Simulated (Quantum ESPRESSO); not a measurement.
# Electron bands of SrTiO₃

Tausonite (SrTiO₃) in the cubic space group Pm3̄m, with a = 3.905 Å. The plot shows bands computed with PBE and spin–orbit coupling in Quantum ESPRESSO (a plane-wave cutoff of 1034 eV). Dots are the computed points. Zero is the top of the valence band.

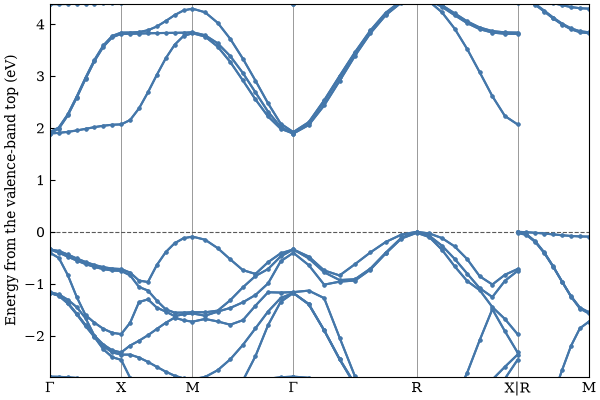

On the lines shown, the highest filled state is at R, the lowest empty one at Γ. That makes an indirect gap of 1.89 eV. Vertical transitions start at 2.23 eV, at Γ. Gaps from PBE tend to fall short of measured ones, often by a third or more.

Measured cost of this study's runs, whether or not they are used above (Quantum ESPRESSO's pw.x, PBE, spin-orbit, SrTiO3, 5 atoms, cutoff 76 Ry), all on 4 MPI ranks of Arm Neoverse V2, shared host:

| run | k-mesh | wall time |
| --- | --- | --- |
| SCF | 6×6×6 | 53 s |
| bands at fixed density | – | 41 s |

Each time is that of one step. Some steps read the files of earlier runs, which need not all be listed here.

[This study's Quantum ESPRESSO runs used version 7.5.]
